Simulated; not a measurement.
## SiC (P6_3mc): Se_C, q = 0

How does the lattice of SiC (P6_3mc) respond to Se_C at charge 0, and which states lie at the filling edge? The model is a cell of 108 host atoms with 1 C taken out and 1 Se put in.

Calculated with an electronic-structure code; plane-wave PAW DFT, r2SCAN; relaxation and single points of a defect supercell.

## 1. The starting structure

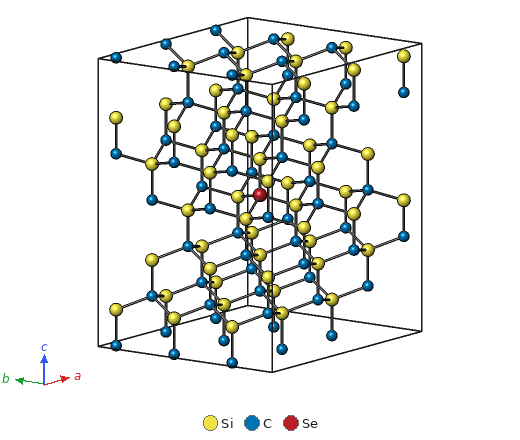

The starting structure, seen from a free direction (silicon yellow, carbon blue, selenium red). Bonds to atoms that aren't drawn are left out. Some periodic images of atoms are drawn too.

The cell holds 108 atoms: 54 Si, 53 C and 1 Se. Its edges and angles: a = 9.236 Å, b = 9.236 Å, c = 15.108 Å, α = 90.0°, β = 90.0°, γ = 120.0°. It derives from SiC (space group P6_3mc). Nearest the centre at fractional (0.556, 0.444, 0.542): Se59 at 0.00 Å, Si89 at 1.89 Å, Si53 at 1.89 Å, Si101 at 1.89 Å, Si51 at 1.89 Å, C23 at 3.08 Å, C47 at 3.08 Å, C11 at 3.08 Å.

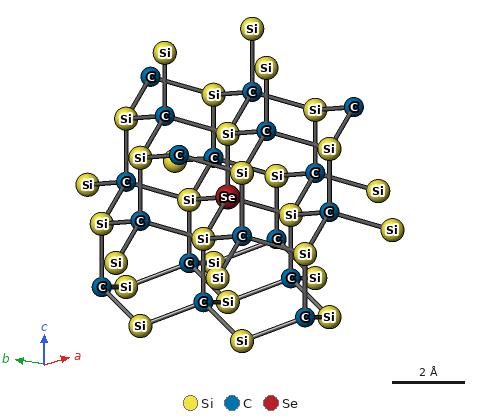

The atoms within 5 Å of the centre.

Screening for the image-charge correction: ε∞ = (7.09, 7.09, 7.35), ε0 = (10.43, 10.43, 10.95), computed on the host (DFPT, PBEsol, on the r2SCAN cell), and a cell off the functional's own equilibrium shifts the ionic part.

The cell's shortest repeat is 9.2 Å.

## 2. Geometry, r2SCAN

Each atom starts 0.05 Å or so off its site in a random direction: a symmetric start keeps its symmetry, and would miss off-centre moves and Jahn–Teller distortions. Forces are taken at one point at (¼, ¼, ¼).

Input file q0.relax/input.yaml:

```yaml
crystal:
  lattice:
    - [9.23599493, 0.0, 0.0]
    - [-4.61799746, 7.99860624, 0.0]
    - [0.0, 0.0, 15.1078644]
  atoms:
    - { symbol: Si, position: [0.11111111, 0.22222222, 0.8329854] }
    - { symbol: Si, position: [0.22222222, 0.11111111, 0.3329854] }
    - { symbol: Si, position: [0.22222222, 0.11111111, 0.66650102] }
[... 1 atom line left out ...]
    - { symbol: Si, position: [0.0, 0.0, 0.49972248] }
[... 3 atom lines left out ...]
    - { symbol: C, position: [0.11111111, 0.22222222, 0.70799668] }
[... 1 atom line left out ...]
    - { symbol: C, position: [0.22222222, 0.11111111, 0.54152848] }
[... 2 atom lines left out ...]
    - { symbol: Si, position: [0.22222222, 0.44444444, 0.3329854] }
    - { symbol: Si, position: [0.22222222, 0.44444444, 0.66650102] }
[... 1 atom line left out ...]
    - { symbol: Si, position: [0.0, 0.33333333, 0.49972248] }
[... 5 atom lines left out ...]
    - { symbol: C, position: [0.22222222, 0.44444444, 0.54152848] }
[... 5 atom lines left out ...]
    - { symbol: Si, position: [0.0, 0.66666667, 0.49972248] }
[... 2 atom lines left out ...]
    - { symbol: C, position: [0.0, 0.66666667, 0.37436694] }
[... 4 atom lines left out ...]
    - { symbol: Si, position: [0.44444444, 0.22222222, 0.8329854] }
    - { symbol: Si, position: [0.55555556, 0.11111111, 0.3329854] }
    - { symbol: Si, position: [0.55555556, 0.11111111, 0.66650102] }
[... 1 atom line left out ...]
    - { symbol: Si, position: [0.33333333, 0.0, 0.49972248] }
[... 2 atom lines left out ...]
    - { symbol: C, position: [0.33333333, 0.0, 0.37436694] }
    - { symbol: C, position: [0.44444444, 0.22222222, 0.70799668] }
[... 1 atom line left out ...]
    - { symbol: C, position: [0.55555556, 0.11111111, 0.54152848] }
[... 1 atom line left out ...]
    - { symbol: Si, position: [0.44444444, 0.55555556, 0.8329854] }
    - { symbol: Si, position: [0.55555556, 0.44444444, 0.3329854] }
    - { symbol: Si, position: [0.55555556, 0.44444444, 0.66650102] }
[... 1 atom line left out ...]
    - { symbol: Si, position: [0.33333333, 0.33333333, 0.49972248] }
[... 2 atom lines left out ...]
    - { symbol: C, position: [0.33333333, 0.33333333, 0.37436694] }
    - { symbol: C, position: [0.44444444, 0.55555556, 0.70799668] }
[... 1 atom line left out ...]
    - { symbol: Se, position: [0.55555556, 0.44444444, 0.54152848] }
[... 2 atom lines left out ...]
    - { symbol: Si, position: [0.55555556, 0.77777778, 0.3329854] }
    - { symbol: Si, position: [0.55555556, 0.77777778, 0.66650102] }
[... 1 atom line left out ...]
    - { symbol: Si, position: [0.33333333, 0.66666667, 0.49972248] }
[... 2 atom lines left out ...]
    - { symbol: C, position: [0.33333333, 0.66666667, 0.37436694] }
[... 2 atom lines left out ...]
    - { symbol: C, position: [0.55555556, 0.77777778, 0.54152848] }
[... 5 atom lines left out ...]
    - { symbol: Si, position: [0.66666667, 0.0, 0.49972248] }
[... 3 atom lines left out ...]
    - { symbol: C, position: [0.77777778, 0.22222222, 0.70799668] }
[... 3 atom lines left out ...]
    - { symbol: Si, position: [0.77777778, 0.55555556, 0.8329854] }
    - { symbol: Si, position: [0.88888889, 0.44444444, 0.3329854] }
    - { symbol: Si, position: [0.88888889, 0.44444444, 0.66650102] }
[... 1 atom line left out ...]
    - { symbol: Si, position: [0.66666667, 0.33333333, 0.49972248] }
[... 2 atom lines left out ...]
    - { symbol: C, position: [0.66666667, 0.33333333, 0.37436694] }
    - { symbol: C, position: [0.77777778, 0.55555556, 0.70799668] }
[... 1 atom line left out ...]
    - { symbol: C, position: [0.88888889, 0.44444444, 0.54152848] }
[... 2 atom lines left out ...]
    - { symbol: Si, position: [0.88888889, 0.77777778, 0.3329854] }
    - { symbol: Si, position: [0.88888889, 0.77777778, 0.66650102] }
[... 1 atom line left out ...]
    - { symbol: Si, position: [0.66666667, 0.66666667, 0.49972248] }
[... 2 atom lines left out ...]
    - { symbol: C, position: [0.66666667, 0.66666667, 0.37436694] }
    - { symbol: C, position: [0.77777778, 0.88888889, 0.70799668] }
[... 1 atom line left out ...]
    - { symbol: C, position: [0.88888889, 0.77777778, 0.54152848] }
    - { symbol: C, position: [0.77777778, 0.88888889, 0.04152848] }
  host:
    repeats: [3, 3, 1]
    atoms:
      - { symbol: Si, position: [0.33333333, 0.66666667, 0.8329854] }
      - { symbol: Si, position: [0.66666667, 0.33333333, 0.3329854] }
      # ... 10 more atoms of the perfect host
basis:
  ecutwfc: 500
  xc_grid: 2
hamiltonian:
  xc: r2scan
  pseudopotentials: { kind: paw, paw: { folder: soft_1 } }
kpoints:
  mp_grid: { grid: [1, 1, 1], shift: [0.25, 0.25, 0.25] }
scf:
  occupations: { method: fixed }
  max_iter: 100
output:
  forces: true
  charged_corrections:
    epsilon: [7.09, 7.09, 7.35]
    static_epsilon: [10.43, 10.43, 10.95]
    defect_position: [0.555556, 0.444444, 0.541528]
relax:
  f_tol: 0.02
  max_steps: 80
  random_displacement: { amplitude: 0.05, seed: 8453 }
checkpoint:
  write: "../q0.relax.run"
  compress: false
  write_wavefunctions: true
  write_every: 100000
```

The run is started by

```sh
dft run input.yaml --threads 4 --pin off --max-ram 15073MiB --backend cpu --events-out ev --progress --plain --runs-dir out
```

Numbers of over 12 decimals in the logs are rounded to 6 here.

Output:

```text
[... repeated set-up lines and file paths are left out, and long positions are rounded to six places ...]
Engine: dft, x86_64-unknown-linux-gnu
Pseudopotentials: kind: paw
Pseudopotential: Si, paw, valence charge 4, recommended cutoff 500 eV (meta_gga), soft_1/Si.paw
Pseudopotential: C, paw, valence charge 4, recommended cutoff 500 eV (meta_gga), soft_1/C.paw
Pseudopotential: Se, paw, valence charge 16, recommended cutoff 500 eV (meta_gga), soft_1/Se.paw
Functional definition: r2SCAN
  parameter k0 = 0.174
  parameter k1 = 0.065
  parameter a1 = 4.9479
  exchange = r2scan_x(k0 = k0, k1 = k1, a1 = a1)
  correlation = r2scan_c
Crystal: 108 atoms, lattice volume = 1116.095 Å³
Basis set: ecut = 500 eV, 28399 PW (Γ), exchange–correlation on 144×144×240 points (8 copies of the dense FFT grid, shifted against one another)
Bands: 330, of which v1, the nominal top of the filled ones, is band 222 counted from 1 (221 counted from 0)
Symmetry: 1 space group operations
k-points: 1
Non-local potential: Si, projectors of the file, l = 0: 2, l = 1: 2, l = 2: 1
Non-local potential: C, projectors of the file, l = 0: 2, l = 1: 2, l = 2: 1
Non-local potential: Se, projectors of the file, l = 0: 2, l = 1: 2, l = 2: 3, l = 3: 1
PAW form: soft (Blöchl's): semilocal exchange-correlation on the pseudo side does not see the compensation charge
PAW frozen core: Si, regenerated for the run's functional (the file was generated under x = pbe(κ = 0.804, μ = 0.219515), c = pbe(β = 0.066725))
PAW frozen core: C, regenerated for the run's functional (the file was generated under x = pbe(κ = 0.804, μ = 0.219515), c = pbe(β = 0.066725))
PAW frozen core: Se, regenerated for the run's functional (the file was generated under x = pbe(κ = 0.804, μ = 0.219515), c = pbe(β = 0.066725))
PAW one-centre angular grid: Si, 302 points (default); XC on 160 Gauss nodes
PAW one-centre angular grid: C, 302 points (default); XC on 219 of its mesh's 2255 points in the sphere
PAW one-centre angular grid: Se, 590 points (default); XC on 160 Gauss nodes
Initial density: superposition of atomic densities (chi_scale 0.1, normalization cell, long waves kept (reshape's long-wave potential 0.16 eV rms))
Initial wavefunctions: pseudopotential atomic-orbital guess
Functional: x = r2scan, c = r2scan; τ floored in thin density (d = 2e-4 eV/Å³)
SCF iter   1: F=—  HF=-53406.085460 eV  |F-HF|=—  |Δ(HF+E_count)|=         —  Δρ=1.33e-1  dr2=2.56e2  dr2_τ=2.74e1  ethr=3.10e-3  ⟨swp⟩=5.0  Hψ=1125  notcnv=0  defer=104
preconditioner: auto → Resta (q_TF=auto, 2.340 Å⁻¹)  ε∞=3.9  [insulator: Δε(μ)=0.049 eV  Ē_g=13.693 eV  n_scr=244 (ndim 8)  ℏωp=23.2 eV  f_vac=0.000  ε∞_Penn≈3.9]
SCF iter   2: F=—  HF=-53343.971524 eV  |F-HF|=—  |Δ(HF+E_count)|=    6.21e1  Δρ=4.92e-2  dr2=2.60e1  dr2_τ=2.86e0  ethr=3.10e-3  ⟨swp⟩=4.0  Hψ=687  notcnv=0  defer=104
SCF iter   3: F=—  HF=-53345.105151 eV  |F-HF|=—  |Δ(HF+E_count)|=    1.13e0  Δρ=1.95e-2  dr2=2.92e0  dr2_τ=7.99e-2  ethr=3.10e-3  ⟨swp⟩=3.0  Hψ=509  notcnv=0  defer=105
SCF iter   4: F=—  HF=-53345.706525 eV  |F-HF|=—  |Δ(HF+E_count)|=   6.01e-1  Δρ=4.03e-3  dr2=3.85e-1  dr2_τ=1.35e-2  ethr=6.58e-4  ⟨swp⟩=5.0  Hψ=518  notcnv=0  defer=106
SCF iter   5: F=—  HF=-53345.691641 eV  |F-HF|=—  |Δ(HF+E_count)|=   1.49e-2  Δρ=8.40e-4  dr2=5.84e-3  dr2_τ=4.11e-4  ethr=8.66e-5  ⟨swp⟩=4.0  Hψ=567  notcnv=0  defer=106
SCF iter   6: F=—  HF=-53345.693855 eV  |F-HF|=—  |Δ(HF+E_count)|=   2.21e-3  Δρ=2.25e-4  dr2=8.86e-4  dr2_τ=5.28e-5  ethr=1.32e-6  ⟨swp⟩=2.0  Hψ=554  notcnv=0  defer=106
SCF iter   7: F=—  HF=-53345.693613 eV  |F-HF|=—  |Δ(HF+E_count)|=   2.42e-4  Δρ=7.47e-5  dr2=7.07e-5  dr2_τ=2.81e-6  ethr=1.99e-7  ⟨swp⟩=3.0  Hψ=667  notcnv=0  defer=106
SCF iter   8: F=-53345.693621 eV  HF=-53345.693623 eV  |F-HF|=1.94e-6  |Δ(HF+E_count)|=   9.93e-6  Δρ=1.88e-5  dr2=5.21e-6  dr2_τ=4.26e-7  ethr=2.25e-9  ⟨swp⟩=6.0  Hψ=1163  notcnv=0
SCF 1 converged in 8 iterations: F = -53345.693621 eV  dr2 = 5.21e-6
  greatest PAW one-centre occupation: 1.000 electrons in one spin orbital (limit 2), on the Se atom at site 58 (counted from 0), in its partial waves of l = 2
relax step   1: F+E_penalty+E_count = -53345.69362096 eV  Δ(F+E_penalty+E_count) = +0.000e0 eV  max|allowed force component| = 1.696e1 eV/Å  Δτ_max = 0.0000 Å  (8 SCF iters, dr2 threshold 1.00e-5 eV, accepted)
[... the SCF cycles and remarks between the steps are left out from here to the last step ...]
relax step   2: F+E_penalty+E_count = -53353.44696225 eV  Δ(F+E_penalty+E_count) = -7.753e0 eV  max|allowed force component| = 5.892e0 eV/Å  Δτ_max = 0.1948 Å  (6 SCF iters, dr2 threshold 1.00e-4 eV, accepted)
relax step   3: F+E_penalty+E_count = -53356.98298645 eV  Δ(F+E_penalty+E_count) = -3.536e0 eV  max|allowed force component| = 1.127e0 eV/Å  Δτ_max = 0.1997 Å  (6 SCF iters, dr2 threshold 1.00e-4 eV, accepted)
relax step   4: F+E_penalty+E_count = -53357.11432860 eV  Δ(F+E_penalty+E_count) = -1.313e-1 eV  max|allowed force component| = 1.056e0 eV/Å  Δτ_max = 0.2000 Å  (6 SCF iters, dr2 threshold 7.93e-5 eV, accepted)
relax step   5: F+E_penalty+E_count = -53357.20004243 eV  Δ(F+E_penalty+E_count) = -8.571e-2 eV  max|allowed force component| = 4.713e-1 eV/Å  Δτ_max = 0.1379 Å  (6 SCF iters, dr2 threshold 6.97e-5 eV, accepted)
relax step   6: F+E_penalty+E_count = -53357.23006652 eV  Δ(F+E_penalty+E_count) = -3.002e-2 eV  max|allowed force component| = 4.930e-2 eV/Å  Δτ_max = 0.0395 Å  (5 SCF iters, dr2 threshold 4.42e-5 eV, accepted)
relax step   7: F+E_penalty+E_count = -53357.23062810 eV  Δ(F+E_penalty+E_count) = -5.616e-4 eV  max|allowed force component| = 3.969e-2 eV/Å  Δτ_max = 0.0042 Å  (6 SCF iters, accepted)
SCF iter   1: F=—  HF=-53357.231141 eV  |F-HF|=—  |Δ(HF+E_count)|=         —  Δρ=5.14e-5  dr2=2.80e-5  dr2_τ=1.83e-5  ethr=7.75e-8  ⟨swp⟩=5.0  Hψ=628  notcnv=0  defer=106
SCF iter   2: F=—  HF=-53357.230703 eV  |F-HF|=—  |Δ(HF+E_count)|=   4.38e-4  Δρ=2.69e-5  dr2=5.89e-6  dr2_τ=5.79e-8  ethr=6.31e-9  ⟨swp⟩=2.0  Hψ=560  notcnv=0  defer=104
SCF iter   3: F=—  HF=-53357.230703 eV  |F-HF|=—  |Δ(HF+E_count)|=   1.64e-7  Δρ=6.42e-6  dr2=1.23e-6  dr2_τ=2.17e-8  ethr=1.33e-9  ⟨swp⟩=2.0  Hψ=448  notcnv=0  defer=104
SCF iter   4: F=-53357.230703 eV  HF=-53357.230703 eV  |F-HF|=5.17e-9  |Δ(HF+E_count)|=   5.46e-9  Δρ=2.91e-6  dr2=6.81e-8  dr2_τ=1.52e-9  ethr=2.25e-11  ⟨swp⟩=3.0  Hψ=1224  notcnv=0
SCF 8 converged in 4 iterations: F = -53357.230703 eV  dr2 = 6.81e-8
relax step   8: F+E_penalty+E_count = -53357.23070261 eV  Δ(F+E_penalty+E_count) = -7.451e-5 eV  max|allowed force component| = 9.875e-3 eV/Å  Δτ_max = 0.0016 Å  (4 SCF iters, accepted)
NSCF: frozen V_eff on 1 k-points
the band table was solved once a step of the walk had ended and its energy, with any forces and stress, was formed, with the checks that follow a solve (1723 applications of the Hamiltonian). They found nothing against the state; [...]
iter 1 solved again at ethr=1.54e-11 eV; its pass at ethr=3.10e-3 eV (dr2=6.82e-8 eV) is discarded
SCF iter   1: F=—  HF=-53357.230703 eV  |F-HF|=—  |Δ(HF+E_count)|=         —  Δρ=2.91e-6  dr2=6.83e-8  dr2_τ=1.52e-9  ethr=1.54e-11  ⟨swp⟩=1.0  Hψ=917  notcnv=0
SCF iter   2: F=-53357.230703 eV  HF=-53357.230703 eV  |F-HF|=4.51e-9  |Δ(HF+E_count)|=   1.04e-8  Δρ=1.66e-6  dr2=1.71e-8  dr2_τ=2.66e-10  ethr=1.54e-11  ⟨swp⟩=4.0  Hψ=779  notcnv=0
SCF 9 converged in 2 iterations: F = -53357.230703 eV  dr2 = 1.71e-8
NSCF: frozen V_eff on 1 k-points
the band table was solved once a step of the walk had ended and its energy, with any forces and stress, was formed, with the checks that follow a solve (1062 applications of the Hamiltonian). They found nothing against the state; [...]
SCF converged after 2 iterations
Free energy (F): -53357.230703 eV
Harris-Foulkes:  -53357.230703 eV  (|F-HF|=4.51e-9)
Internal energy: -53357.230703 eV  (E = F + TS)
E sigma→0 (E₀):  -53357.230703 eV
Fermi energy:    11.906331 eV
--- Per-component energies (eV) ---
  E_band       = 1042.380152
  E_kinetic    = 7262.401779
  E_local      = -8240.701561  (includes V_loc(G=0)·N_el)
  E_nonlocal   = 2005.532376
  E_hartree    = 3411.955865
  E_xc         = -5522.900418
  E_vxc        = -6411.465437  (∫ρ·V_xc dr)
  E_paw        = -35514.705462  (= ΣΔE_a)
  E_vpaw       = -695.929598  (= ΣTr[D̂ρ^β])
  E_aug_tail   = 0.000807  (compensation charges beyond the density's cutoff)
  E_vtau       = 298.630104  (kinetic-family band-sum trace: ∫τ·v_τ [+ j·A + Jᵃ·Aᵃ] dr)
  E_ewald      = -16751.608926
  E_core_change = -7.205163  (= ΣΔE_core)
  E_smearing   = -0.000000  (= −TS)
  E_closure    = -0.000000  (closes the sum)
  Σ components = -53357.230703   (vs F -53357.230703, Δ=0.00e0)
--- Forces (eV/Å), atoms counted from 1 ---
  atom   1  Si     0.00007331     0.00012236    -0.00034470
  atom   2  Si     0.00033528     0.00054651    -0.00134249
  [... 8 atoms left out ...]
  atom  11  C      0.00070926     0.00007760     0.00060292
  [... 11 atoms left out ...]
  atom  23  C     -0.00128384    -0.00076129    -0.00070453
  [... 23 atoms left out ...]
  atom  47  C      0.00136733    -0.00061930    -0.00001185
  [... 3 atoms left out ...]
  atom  51  Si    -0.00001380     0.00048094     0.00964949
  [... 1 atom left out ...]
  atom  53  Si     0.00191798     0.00305949     0.00131913
  [... 5 atoms left out ...]
  atom  59  Se     0.00010579     0.00062217    -0.00633776
  [... 11 atoms left out ...]
  atom  71  C      0.00030659     0.00198807    -0.00153128
  [... 17 atoms left out ...]
  atom  89  Si     0.00096736     0.00111061     0.00173680
  [... 11 atoms left out ...]
  atom 101  Si    -0.00111975    -0.00540529     0.00229070
  [... 5 atoms left out ...]
  atom 107  C     -0.00077365    -0.00032451     0.00015084
  [... 1 atom left out ...]
  max |Σ_I F_I| component: 3.58e-2 eV/Å
--- Band table (eV) ---
  k-point 0: bands = ["-39.1946", "-39.1930", "-39.1826", "-39.1788", [... 322 left out ...] "18.2523", "18.3038", "18.3289", "18.3463"]
--- Relaxed structure (8 steps of the walk, 8 accepted, 0 SCFs on fresh bases) ---
  F+E_penalty+E_count = -53357.23070261 eV   max|allowed force component| = 9.875e-3 eV/Å
  atoms:
    - { symbol: Si, position: [0.112301, 0.221075, 0.833235] }
    - { symbol: Si, position: [0.220113, 0.110467, 0.330054] }
    [... 8 atoms left out ...]
    - { symbol: C, position: [0.218903, 0.106372, 0.542600] }
    [... 11 atoms left out ...]
    - { symbol: C, position: [0.219189, 0.446012, 0.542109] }
    [... 23 atoms left out ...]
    - { symbol: C, position: [0.554118, 0.107962, 0.541576] }
    [... 3 atoms left out ...]
    - { symbol: Si, position: [0.556714, 0.443919, 0.697462] }
    [... 1 atom left out ...]
    - { symbol: Si, position: [0.289081, 0.311558, 0.491202] }
    [... 5 atoms left out ...]
    - { symbol: Se, position: [0.553680, 0.447015, 0.544632] }
    [... 11 atoms left out ...]
    - { symbol: C, position: [0.554649, 0.781434, 0.542076] }
    [... 17 atoms left out ...]
    - { symbol: Si, position: [0.684631, 0.315591, 0.492378] }
    [... 11 atoms left out ...]
    - { symbol: Si, position: [0.689267, 0.711638, 0.491218] }
    [... 5 atoms left out ...]
    - { symbol: C, position: [0.894365, 0.781693, 0.542671] }
    [... 1 atom left out ...]
```

It took 4.8 min on 4 threads of Intel Xeon Platinum 8259CL at 2.50GHz (Skylake/Cascade Lake), shared host; peak memory 3.2 GiB; 18 min of CPU time.

The steps of the relaxation:

```csv
step,energy less that of the first step (eV),largest force component (eV/Å)
1,0.0000,16.9559
2,-7.7533,5.8920
3,-11.2894,1.1267
4,-11.4207,1.0563
5,-11.5064,0.4713
6,-11.5364,0.0493
7,-11.5370,0.0397
8,-11.5371,0.0099
```

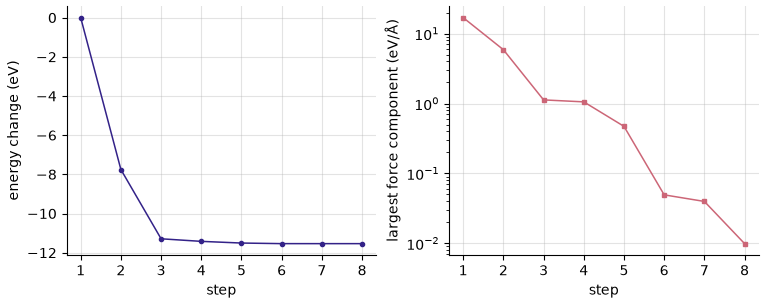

Energy and largest force along the relaxation.

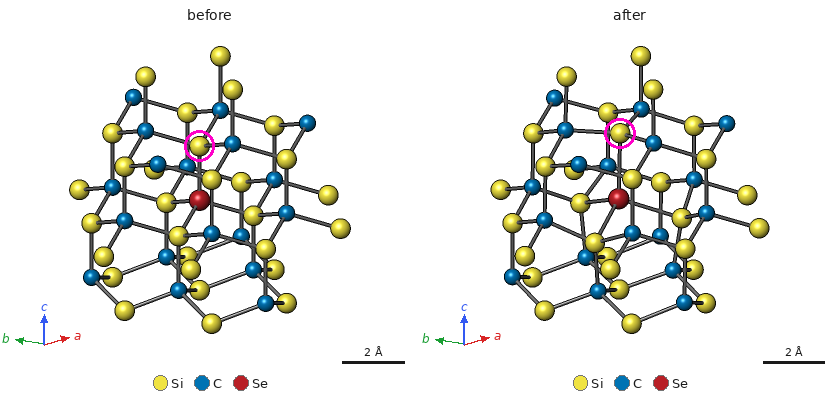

Before and after: the atoms that start within 5 Å of the centre. Si51, which moves most, is ringed if it is among them.

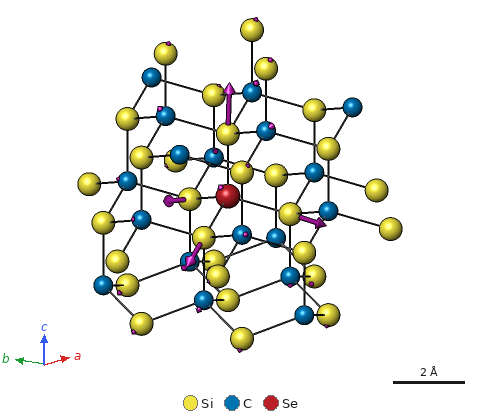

Displacements in the relaxation from the typed sites near the centre, exaggerated, the mean shift taken out; the longest in the cell stands for 0.47 Å.

The atoms that moved most (Å, from the sites as typed, ahead of the random displacement, the mean shift of all atoms taken out):

```csv
atom,dx,dy,dz,length
Si51,0.012,-0.007,0.467,0.467
Si101,0.000,0.357,-0.129,0.380
Si53,-0.309,-0.177,-0.130,0.379
Si89,0.247,-0.145,-0.112,0.307
C93,0.049,0.020,0.047,0.071
C45,0.008,-0.051,0.048,0.071
C104,-0.014,0.040,-0.053,0.068
C56,-0.040,-0.003,-0.053,0.067
```

The largest force component ends at 0.0099 eV/Å, within the tolerance of 0.02 eV/Å. The energy fell by 11.54 eV, counted from the randomly displaced start.

Neighbours of Se59 at the end:

```csv
atom,distance (Å)
Si89,2.242
Si53,2.265
Si101,2.265
Si51,2.309
C57,3.078
C71,3.084
C23,3.085
C107,3.119
C11,3.120
C93,3.122
C45,3.122
C95,3.132
C47,3.134
```

(Continued in part 2 of 2.)

[Logs are printed without paths, hosts, clocks, repeated set-up lines and the standing remarks that a program may print on its own settings, such as how far it seeks lower states.]

[Hosts, paths, dates, database ids (printed as entryN), source tags and the programs' standing remarks are cut or masked in the printed files.]

[A defect's name tells the site on which it was built; relaxed atoms can leave that site.]

[For some hosts the program warned that the k-mesh of the response run may be too coarse for force constants and the static dielectric constant; such warnings are not shown here.]
